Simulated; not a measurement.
# Neighbours in BN, shell by shell

BN (space group P6₃/mmc, No. 194); a = 2.498 Å and c = 6.573 Å. This is the relaxed structure, by r²SCAN with D3(BJ) dispersion.

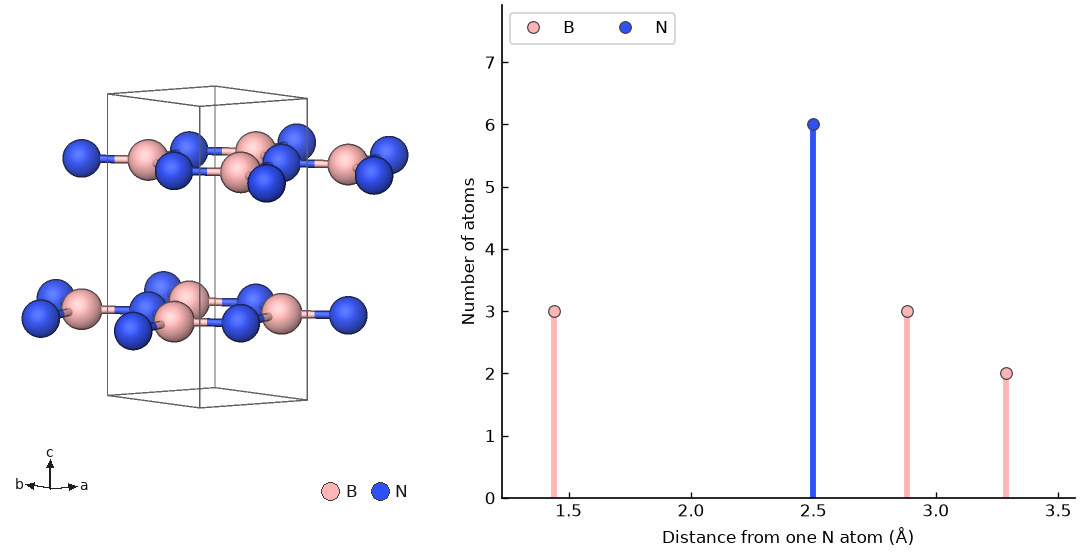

Counting outward from one N, the atoms come in shells: 3 B at 1.44 Å, 6 N at 2.50 Å, 3 B at 2.88 Å and 2 B at 3.29 Å. These are the distances at which a pair distribution function of the crystal peaks. The nearest other N atoms lie 2.50 Å away, 1.73 times as far as the first shell.

| distance (Å) | element | atoms |
| --- | --- | --- |
| 1.442 | B | 3 |
| 2.498 | N | 6 |
| 2.885 | B | 3 |
| 3.287 | B | 2 |

Run time: 3.8 s on 2 threads of Intel Xeon Platinum 8375C at 2.90GHz (Ice Lake), shared host (cell relaxation, r2SCAN-D3(BJ), BN, 4 atoms, k-mesh 13×13×4, cutoff 500 eV).
